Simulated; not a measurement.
# λ, α²F and ρ(T) of SrBi3 (Pm-3m), part 2 of 4

How good a conductor is SrBi3 (Pm-3m) when only phonons scatter, and how much computing does the answer need?

DFT PBEsol, scalar-relativistic, plane waves, PAW.

So far. Step 2 (Relaxation): The largest force is now zero by symmetry and the largest stress component 0.025 GPa, small enough for phonons. The relaxed cell has a = 4.984 Å (conventional setting).

## Step 3: Phonons by linear response: q 2×2×2, k 4×4×4

Couplings are defined for a stable lattice alone, so phonons come first.

input.yaml

```yaml
crystal:
  lattice:
    - [4.9836177646, 0.0, 0.0]
    - [0.0, 4.9836177646, 0.0]
    - [0.0, 0.0, 4.9836177646]
  atoms:
    - { symbol: Sr, position: [0.0, 0.0, 0.0] }
    - { symbol: Bi, position: [0.5, 0.5, 0.0] }
    - { symbol: Bi, position: [0.5, 0.0, 0.5] }
    - { symbol: Bi, position: [0.0, 0.5, 0.5] }
kpoints:
  mp_grid: { grid: [4, 4, 4] }
hamiltonian:
  xc: pbesol
scf:
  occupations: { method: methfessel_paxton, width: 0.2 }
output:
  eigenvalues: true
phonons:
  method: dfpt
  qmesh: [2, 2, 2]
  temperatures: { t_max: 1000, t_step: 50 }
  qpath:
    path:
      - [[0.0, 0.0, 0.0], [0.0, 0.5, 0.0], [0.5, 0.5, 0.0], [0.0, 0.0, 0.0], [0.5, 0.5, 0.5], [0.0, 0.5, 0.0]]
      - [[0.5, 0.5, 0.5], [0.5, 0.5, 0.0]]
    npoints: 10
```

Command:

```sh
$ dft run input.yaml --threads 8 --pin off --max-ram 16384MiB --backend cpu --events-out ev --progress --plain --runs-dir out
```

Numbers of over 12 decimals in the logs are rounded to 6 here.

What it wrote:

```text
[...]
Crystal: 4 atoms, lattice volume = 123.775 Å³
Basis set: ecut = 420 eV, 2469 PW (Γ), exchange–correlation on 72×72×72 points (8 copies of the dense FFT grid, shifted against one another)
Bands: 33, of which v1, the nominal top of the filled ones, is band 28 counted from 1 (27 counted from 0)
Symmetry: 48 space group operations
k-points: 10 of 64
[...]
SCF iter   1: F=—  HF=-40220.344812 eV  |F-HF|=—  |Δ(HF+E_count)|=         —  Δρ=2.17e-3  dr2=1.17e-2  ethr=1.77e-3  ⟨swp⟩=8.2  Hψ=1600  notcnv=0
[...]
SCF iter   8: F=-40220.340241 eV  HF=-40220.340241 eV  |F-HF|=2.91e-11  |Δ(HF+E_count)|=  2.55e-10  S|Δr|=    0.00e0  Δρ=3.81e-8  dr2=1.87e-12  ethr=1.00e-12  ⟨swp⟩=10.1  Hψ=2034  notcnv=0
SCF 1 converged in 8 iterations: F = -40220.340241 eV  dr2 = 1.87e-12
[...]
phonons: the bands overlap, so this run is a metal and interpolates without the dipole-dipole term. If the crystal is really an insulator or semiconductor, its LO-TO splitting is missing
NSCF: frozen V_eff on 10 k-points
[...]
DFPT response loops at q = (0, 0, 0) (fractional): preconditioner auto → Kerker (q_TF=auto, 2.383 Å⁻¹) (partly filled bands, converged f_vac=0.000); β = 1.00, the filter's whole step (`scf.mixing.beta` (0.50) is not read by the response loops under this deck's `scf.mixing.preconditioner`; to damp them name `kerker` or `kerker_dos`, under which they read `scf.mixing.beta`, and type it under 1.00, their step now; both keys bind the ground state too); Broyden in place of MSR1
[...]
SCF converged after 8 iterations
Stability not checked: this state was not tested for a lower state beside it, because cold or Methfessel-Paxton smearing, or corrected tetrahedra, fill the levels in a way that the test cannot read (fill_not_monotonic; see scf.lower_state_search)
Free energy (F): -40220.340241 eV
[...]
Internal energy: -40220.338625 eV  (E = F + TS)
E sigma→0 (E₀):  -40220.339837 eV
Entropy (-TS):   -0.001616 eV (-0.404 meV/atom)
Fermi energy:    11.138122 eV
[...]
--- Band table (eV; the first three rows and the last of 10) ---
  k-point 0: bands = [... 24 lower, 7.6684, 11.6068, 11.6068, 11.6068, 12.6317, 13.2231, 13.2231, 13.8879, ... 1 higher]
  k-point 1: bands = [... 24 lower, 8.2577, 10.1477, 10.7638, 10.7638, 12.1430, 13.4478, 13.4478, 13.8278, ... 1 higher]
  k-point 2: bands = [... 24 lower, 9.2458, 9.4002, 10.1387, 10.1387, 10.6143, 12.9464, 12.9464, 14.1119, ... 1 higher]
  k-point 9: bands = [... 24 lower, 7.3954, 7.3954, 12.5692, 14.6777, 14.6777, 14.6777, 14.7233, 14.7233, ... 1 higher]
--- Phonons (Γ-DFPT): 3 representative perturbations + reference (Σ response iterations 9) ---
  ASR residual: 6.817e-5 → 0.000e0 eV/Å²; symmetrization residual: 4.798e-6 eV/Å²
  ASR residual per site (eV/Å²): 6.82e-5 4.19e-5 4.19e-5 4.19e-5
  Γ frequencies (cm⁻¹): 0.00 0.00 0.00 62.85 62.85 62.85 69.34 69.34 69.34 118.53 118.53 118.53
--- Phonons (arbitrary-q DFPT): 4 irreducible q on the 2×2×2 mesh ---
  q = [0.0000, 0.0000, 0.0000] (star 1, of the zone-centre solve; hermiticity 2.62e-6, symmetrization 3.65e-12): -0.00 -0.00 0.00 62.85 62.85 62.85 69.34 69.34 69.34 118.53 118.53 118.53
  q = [0.0000, 0.0000, -0.5000] (star 3, 7 solved perturbations in 171 linear systems a pass and spin channel, the states on 27 of 64 k-point pairs; hermiticity 2.96e-6, symmetrization 4.21e-12): 40.18 40.18 52.41 53.15 53.15 70.82 70.82 73.95 77.68 91.29 111.74 111.74
[...]
sum rule: each row above includes the acoustic sum rule's correction from the zone centre's row sums; it moved no ω² by more than (0.46 cm⁻¹)²
  mesh force constants: q→R imaginary residual 2.14e-17; ASR residual 6.817e-5 → 0.000e0 eV/Å²; symmetrization residual 2.665e-15 eV/Å²
  interpolated dispersion: 62 rows × 12 modes
  density of states and harmonic sums: on the 14×14×14 q-mesh, interpolated from the force constants of a 2×2×2 supercell (no non-analytic term)
  largest difference from the sums on the solved wave vectors: F 1.19e-1 eV, S 1.51e-4 and C_V 3.22e-5 eV/K
  zero-point energy: 0.051968 eV/cell   skipped modes (ω ≤ 0): 3   left out of the sums: 9.11e-5 of the cell's modes: C_V's classical limit lies that fraction below 3 k_B per atom; for a crystal, a wire or a layer, F and S can be off by more, and a phonons.interpolated_qmesh denser along its periods is the remedy for the sampling
```

Wall time 32 s (8 threads of Arm Neoverse V2, shared host); peak memory 0.9 GiB; 3.9 min of CPU time.

The column dr2 measures how far the density is from self-consistency, as an energy; F and HF (Harris–Foulkes) agree once it is small.

Numbers from this step:

* zero point energy: 0.05197 eV/cell
* share of imaginary modes in the plain interpolation between solved wavevectors: 0
* highest frequency, solved or plainly interpolated: 118.5 cm⁻¹
* Debye temperature (second moment): 140 K

Solved on the 2×2×2 mesh alone; all other wavevectors are interpolated. The phonon branches at the labelled points (cm⁻¹):

```
    point  branch 1  branch 2  branch 3  branch 4  branch 9  branch 10  branch 11  branch 12
        Γ         0         0         0        63        69        118        118        118
        X        40        40        52        53        78         91        112        112
        M        22        47        47        56        82         89        118        118
        Γ         0         0         0        63        69        118        118        118
        R        31        31        42        42        89        117        117        117
        X        40        40        52        53        78         91        112        112
jump to R        31        31        42        42        89        117        117        117
        M        22        47        47        56        82         89        118        118
```

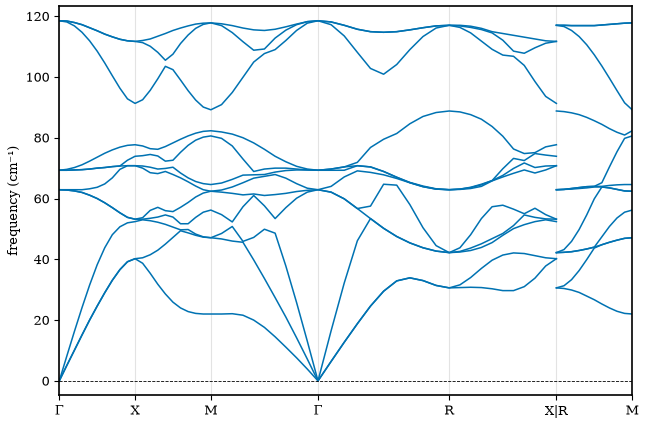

Phonon branches along the path.

Lowest modes at the softest wavevector of the mesh. Modes at q = (0.500, 0.500, 0.000), with each element's share of the kinetic energy:

```
mode  frequency (cm⁻¹)  Sr %  Bi %
   1              22.0     0   100
   2              47.1    26    74
   3              47.1    26    74
   4              56.2     0   100
   5              62.4     0   100
   6              62.4     0   100
```

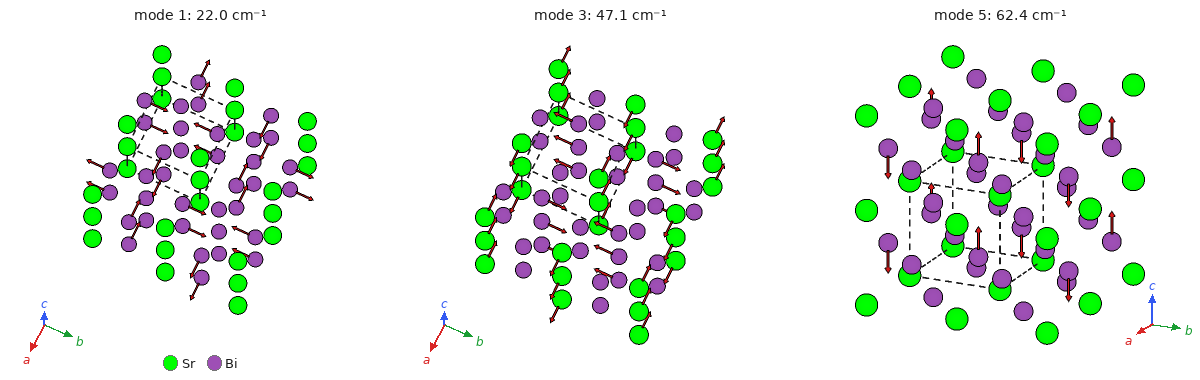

Displacement patterns of modes 1, 3 and 5 at q = (0.500, 0.500, 0.000); arrows are exaggerated. 2×2×2 cells are drawn. Some periodic images of atoms are drawn too.

Among the solved wavevectors the lowest mode, translations apart, is 22 cm⁻¹, so these are real on this k mesh.

## Step 4: Resistivity: q 2×2×2, k 4×4×4, scattering 8×8×8

The cheapest meshes give a first estimate and the cost of a run.

Edit input.yaml of step 3 so:

```diff
@@ -27 +27,6 @@
     npoints: 10
+  electrical_resistivity:
+    mesh: [8, 8, 8]
+    temperatures: [20.0, 50.0, 80.0, 100.0, 150.0, 200.0, 273.0, 300.0, 400.0, 500.0, 600.0, 800.0]
+  superconductivity: { mesh: [8, 8, 8], eliashberg_equations: false }
+  electron_occupations: "off"
```

What it wrote:

```text
[...]
Crystal: 4 atoms, lattice volume = 123.775 Å³
Basis set: ecut = 420 eV, 2469 PW (Γ), exchange–correlation on 72×72×72 points (8 copies of the dense FFT grid, shifted against one another)
Bands: 33, of which v1, the nominal top of the filled ones, is band 28 counted from 1 (27 counted from 0)
Symmetry: 48 space group operations
k-points: 10 of 64
[...]
SCF iter   1: F=—  HF=-40220.344812 eV  |F-HF|=—  |Δ(HF+E_count)|=         —  Δρ=2.17e-3  dr2=1.17e-2  ethr=1.77e-3  ⟨swp⟩=8.2  Hψ=1600  notcnv=0
[...]
SCF iter   8: F=-40220.340241 eV  HF=-40220.340241 eV  |F-HF|=2.91e-11  |Δ(HF+E_count)|=  2.55e-10  S|Δr|=    0.00e0  Δρ=3.81e-8  dr2=1.87e-12  ethr=1.00e-12  ⟨swp⟩=10.1  Hψ=2034  notcnv=0
SCF 1 converged in 8 iterations: F = -40220.340241 eV  dr2 = 1.87e-12
[...]
SCF iter   1: F=—  HF=-40220.344812 eV  |F-HF|=—  |Δ(HF+E_count)|=         —  Δρ=2.17e-3  dr2=1.17e-2  ethr=1.77e-3  ⟨swp⟩=8.2  Hψ=1600  notcnv=0
[...]
SCF iter   8: F=-40220.340241 eV  HF=-40220.340241 eV  |F-HF|=2.18e-11  |Δ(HF+E_count)|=  2.11e-10  S|Δr|=    0.00e0  Δρ=3.82e-8  dr2=1.88e-12  ethr=1.00e-12  ⟨swp⟩=4.0  Hψ=996  notcnv=0
SCF 2 converged in 8 iterations: F = -40220.340241 eV  dr2 = 1.88e-12
[...]
SCF converged after 8 iterations
[...]
Free energy (F): -40220.340241 eV
[...]
Internal energy: -40220.338625 eV  (E = F + TS)
E sigma→0 (E₀):  -40220.339837 eV
Entropy (-TS):   -0.001616 eV (-0.404 meV/atom)
Fermi energy:    11.138122 eV
[...]
--- Band table (eV; the first three rows and the last of 10) ---
  k-point 0: bands = [... 24 lower, 7.6684, 11.6068, 11.6068, 11.6068, 12.6317, 13.2231, 13.2231, 13.8879, ... 1 higher]
  k-point 1: bands = [... 24 lower, 8.2577, 10.1477, 10.7638, 10.7638, 12.1430, 13.4478, 13.4478, 13.8278, ... 1 higher]
  k-point 2: bands = [... 24 lower, 9.2458, 9.4002, 10.1387, 10.1387, 10.6143, 12.9464, 12.9464, 14.1119, ... 1 higher]
  k-point 9: bands = [... 24 lower, 7.3954, 7.3954, 12.5692, 14.6777, 14.6777, 14.6777, 14.7233, 14.7233, ... 1 higher]
[...]
ASR residual: 6.437e-5 → 0.000e0 eV/Å²; symmetrization residual: 5.594e-8 eV/Å²
  ASR residual per site (eV/Å²): 6.44e-5 3.33e-5 3.33e-5 3.33e-5
[...]
--- Phonons (arbitrary-q DFPT): 4 irreducible q on the 2×2×2 mesh ---
[...]
interpolated dispersion: 62 rows × 12 modes
[...]
--- Electrical resistivity: potentials and phonons of a 2×2×2 supercell ---
  scattering by harmonic phonons alone, with no dipole-dipole term; scattering by other electrons, impurities, surfaces and spin disorder is left out, and so is spin–orbit coupling
  the resistivity is that of a variational response, whose dependence on the energy is improved iteratively
  at the Fermi level of each mesh (of a tensor a third of its trace):
           mesh   spin    states/(eV spin)  plasma energy (eV)         λ      λ_tr    ħω_log (meV)
          8×8×8                     0.9773              6.4959    0.7469    0.7664           5.862
          4×4×4                     0.9759              5.7004    0.7378    0.7394           5.846
  resistivity on the deck's mesh, µΩ·cm:
     T (K)       trace/3  mesh converged            xx            yy            zz    lowest order   relaxation time
     20.00     4.7093e-1              no     4.7093e-1     4.7093e-1     4.7093e-1       5.8689e-1         4.6185e-1
     50.00      2.8010e0              no      2.8010e0      2.8010e0      2.8010e0        2.9609e0          2.6768e0
     80.00      5.1674e0              no      5.1674e0      5.1674e0      5.1674e0        5.3526e0          4.9352e0
    100.00      6.6809e0              no      6.6809e0      6.6809e0      6.6809e0        6.8975e0          6.3812e0
    150.00      1.0357e1              no      1.0357e1      1.0357e1      1.0357e1        1.0668e1          9.8932e0
    200.00      1.3961e1              no      1.3961e1      1.3961e1      1.3961e1        1.4372e1          1.3336e1
    273.00      1.9170e1              no      1.9170e1      1.9170e1      1.9170e1        1.9727e1          1.8309e1
    300.00      2.1089e1              no      2.1089e1      2.1089e1      2.1089e1        2.1700e1          2.0141e1
    400.00      2.8200e1              no      2.8200e1      2.8200e1      2.8200e1        2.9015e1          2.6929e1
    500.00      3.5354e1              no      3.5354e1      3.5354e1      3.5354e1        3.6383e1          3.3759e1
    600.00      4.2593e1              no      4.2593e1      4.2593e1      4.2593e1        4.3852e1          4.0670e1
    800.00      5.7380e1              no      5.7380e1      5.7380e1      5.7380e1        5.9154e1          5.4797e1
  mean free path at 20 K (of a tensor a third of its trace): 328 nm by what each carries, 264 by the Fermi surface alone
  Hall coefficient in a weak field at 20 K (a third of the trace): 2.580e-10 m³/C (how far it moves between the two finest meshes is not known); by each state's relaxation time: 2.399e-10 m³/C; by a constant relaxation time: 1.275e-10 m³/C
[...]
the resistivity times a path that all electrons share, by the Fermi surface of the deck's mesh alone (a third of the trace): 1.245e-15 Ω·m²
  not converged in the mesh (λ; λ_tr; the resistivity at 20 K by 19.18 %; the resistivity at 50 K by 20.64 %; the resistivity at 80 K by 21.46 %; the resistivity at 100 K by 21.79 %; the resistivity at 150 K by 22.38 %; the resistivity at 200 K by 22.93 %; the resistivity at 273 K by 23.71 %; the resistivity at 300 K by 23.97 %; the resistivity at 400 K by 24.71 %; the resistivity at 500 K by 25.07 %; the resistivity [...]
  vibrations of 8 cells: unjudged by the run; compare a larger repeat
  the changes of the potential over all sites missed a rigid shift's by 0.00 % (the site terms' by 0.05 %)
  between the force constants' wavevectors the phonons are obtained by Fourier interpolation alone: phonons.electron_occupations is off
--- Superconductivity: potentials and phonons of a 2×2×2 supercell ---
  pairing by harmonic phonons, in the closed forms alone; spin fluctuations are left out, and so is spin–orbit coupling
           mesh         λ    ħω_log (meV)  μ* declared at (meV)
          8×8×8    0.7469           5.862                7.326
          4×4×4    0.7378           5.846                7.274
  λ by the species' shares of the modes' patterns: Sr 0.1038, Bi 0.6431
  transition temperature on the deck's mesh (K), isotropic and anisotropic, restricted to the Fermi surface (FSR) and over the full bandwidth (FBW), and the last with the density of states resolved in a narrower window:
        μ*   McMillan   Allen–Dynes      iso. FSR      iso. FBW    aniso. FSR    aniso. FBW  narrow window
      0.08      3.169         3.320             -             -             -             -              -
      0.10      2.753         2.873             -             -             -             -              -
      0.12      2.358         2.451             -             -             -             -              -
      0.13      2.169         2.251             -             -             -             -              -
      0.14      1.986         2.058             -             -             -             -              -
      0.16      1.640         1.695             -             -             -             -              -
      0.20      1.039         1.069             -             -             -             -              -
  not judged without the Eliashberg equations: between neighbouring meshes, the two finest first, λ moves by 1.22 %
  vibrations of 8 cells: unjudged by the run; compare a larger repeat
[...]
```

Wall time 52 s (8 threads); peak memory 1.6 GiB; 6 min of CPU time.

This step gave:

```
resistivity at 300 K                 : 21.09 μΩ cm
coupling constant λ                  : 0.7469
density of states at the Fermi level : 0.9773 states/eV a spin and cell
log mean phonon energy ħω_log        : 5.862 meV
transport coupling constant λ_tr     : 0.7664, 0.7664, 0.7664 (xx, yy, zz)
Drude plasma energy                  : 6.496, 6.496, 6.496 eV (xx, yy, zz)
resistivity times mean free path     : 12.45, 12.45, 12.45 × 10⁻¹⁶ Ω m² (xx, yy, zz)
second-moment phonon energy ħω₂      : 7.326 meV
```

Some points of the scattering mesh along the symmetry lines, up to three branches each (those of largest λ), at most 39 rows; the frequencies are those of the scattering step, which can differ from the solved and plainly interpolated ones; single rows converge slowly. Mode couplings:

```
   q1     q2     q3  branch  ħω (meV)     λ_q  half width (meV)
0.125    0.5      0       1      4.17  0.0854           0.00455
0.125    0.5      0       2      5.23   0.122            0.0103
0.125    0.5      0       7      8.69  0.0804            0.0186
 0.25   0.25      0       1      2.18   0.199            0.0029
 0.25   0.25      0       3      6.19  0.0963            0.0113
 0.25   0.25      0       9      9.44  0.0778            0.0213
0.375  0.375  0.375       1      4.17   0.155           0.00826
0.375  0.375  0.375       2      4.17   0.155           0.00826
0.375  0.375  0.375       3      5.53  0.0862           0.00808
    0    0.5      0       1      4.98   0.126           0.00957
    0    0.5      0       2      4.98   0.126           0.00957
    0    0.5      0       3       6.5  0.0781            0.0101
  0.5    0.5      0       1      2.72   0.866            0.0197
  0.5    0.5      0       4      6.96  0.0805             0.012
  0.5    0.5      0       9      10.2  0.0811            0.0259
```

By its own test the run is not converged in the mesh. λ = 0.747 and 21.1 μΩ cm at 300 K. The run's own test puts 24 % between its two finest meshes on the component of the resistivity at 300 K that moves most, so it is not converged.

(Part 2 of 4 ends here.)

[Logs are printed without paths, hosts, clocks, repeated set-up lines and the standing remarks that a program may print on its own settings, such as how far it seeks lower states.]

[Hosts, paths, dates, database ids (printed as entryN), source tags and the programs' standing remarks are cut or masked in the printed files.]
